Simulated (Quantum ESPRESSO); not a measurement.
# ZnO and ZnS side by side

ZnO and ZnS in one structure type (P6₃mc), both from an LDA calculation by Quantum ESPRESSO. They differ in one element alone, O and S, which stand in one column of the periodic table. Each panel has its zero at its own valence-band top.

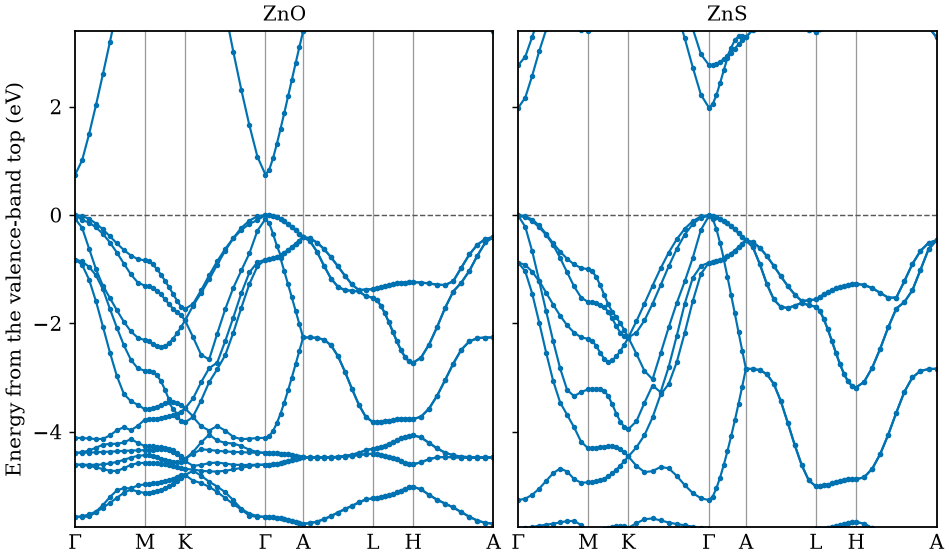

```
compound  a (Å)  gap on the path (eV)    kind  valence top  conduction bottom
     ZnO   3.25                  0.74  direct            Γ                  Γ
     ZnS   3.81                  1.98  direct            Γ                  Γ
```

From ZnO to ZnS the gap rises, from 0.74 to 1.98 eV. Both gaps are direct on this path.

Wall times in the study that this comes from, which may hold more runs than are used here (Quantum ESPRESSO's pw.x, LDA, 4 atoms, cutoff 544.2 eV), on shared hosts:

| run | formula | k-mesh | hardware | wall time |
| --- | --- | --- | --- | --- |
| SCF | ZnO | 12×12×6 | 4 MPI ranks of Arm Neoverse V2 | 10 s |
| bands at fixed density | ZnO | – | 4 MPI ranks of Arm Neoverse V2 | 9.2 s |
| SCF | ZnS | 12×12×4 | 4 MPI ranks of Intel Xeon Platinum 8488C (Sapphire Rapids) | 26 s |
| bands at fixed density | ZnS | – | 4 MPI ranks of Intel Xeon Platinum 8488C (Sapphire Rapids) | 33 s |

Each time is that of one step. Some steps read the files of earlier runs, which need not all be listed here.

[This study's Quantum ESPRESSO runs used version 7.5.]
